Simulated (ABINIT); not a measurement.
# KI: electron bands

KI (space group Fm3̄m, No. 225), with a = 7.066 Å. These bands were taken from a PBE calculation by ABINIT (a plane-wave cutoff of 898 eV). Dots are the computed points. Zero is the top of the valence band.

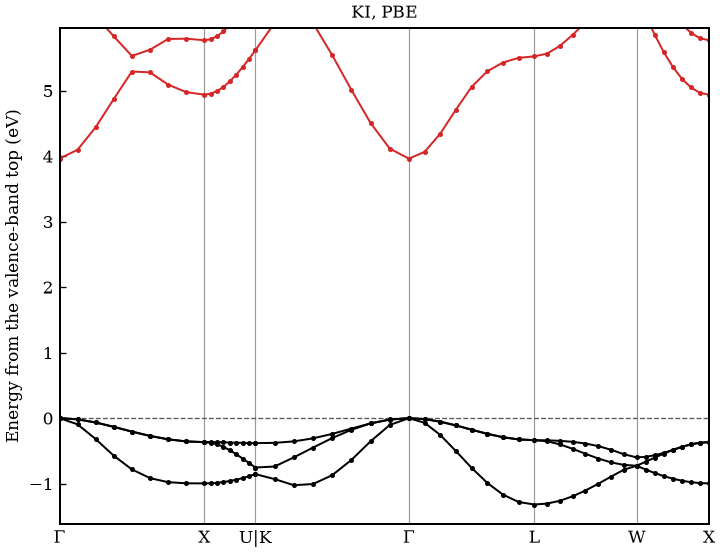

**Where on the path is the highest filled state?** At Γ.

**Where is the bottom of the conduction band?** At Γ.

**Is the gap on this path direct, and how large is it?** Direct, 3.96 eV.

Gaps from PBE tend to fall short of measured ones, often by a third or more. Spin–orbit coupling is left out; with I in the crystal it would split and shift some of these bands, gaps included.

Measured cost of this study's runs, whether or not they are used above (ABINIT, PBE, KI, 2 atoms, cutoff 33 Ha), all on 4 MPI ranks of Arm Neoverse V2, shared host:

| run | k-mesh | wall time |
| --- | --- | --- |
| SCF | 6×6×6 | 11 s |
| bands | – | 21 s |

Each time is that of one step. Some steps read the files of earlier runs, which need not all be listed here.
